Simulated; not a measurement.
# The band structure of In₂Se₃

A single layer of In₂Se₃ with a hexagonal cell, 6.4 Å from its lowest to its highest nuclei, a = 3.901 Å in the plane. The bands below were computed with PBEsol (a plane-wave cutoff of 420 eV and 6 × 6 × 1 k-points). Dots are the computed points. Zero is the top of the valence band.

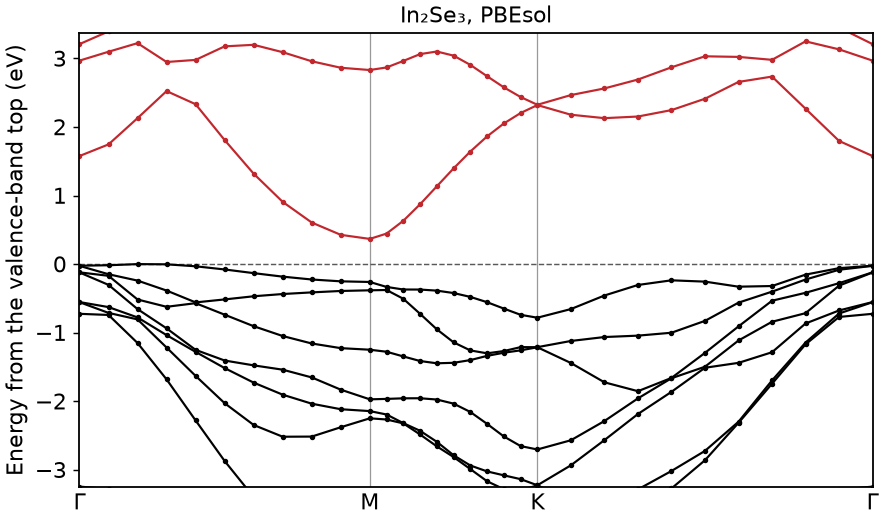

Along this path the valence-band top lies between Γ and M (about 20 % of the way from Γ) and the conduction-band bottom at M. That makes an indirect gap of 0.37 eV. Vertical transitions start at 0.63 eV, at M. Spin–orbit coupling is left out.

| point | highest filled (eV) | lowest empty (eV) | difference (eV) |
| --- | --- | --- | --- |
| Γ | −0.02 | 1.58 | 1.60 |
| M | −0.26 | 0.37 | 0.63 |
| K | −0.78 | 2.32 | 3.10 |

The run (SCF and bands, PBEsol, In2Se3, 5 atoms, k-mesh 6×6×1, cutoff 420 eV) took 13 s on 4 threads of Arm Neoverse V1, shared host.
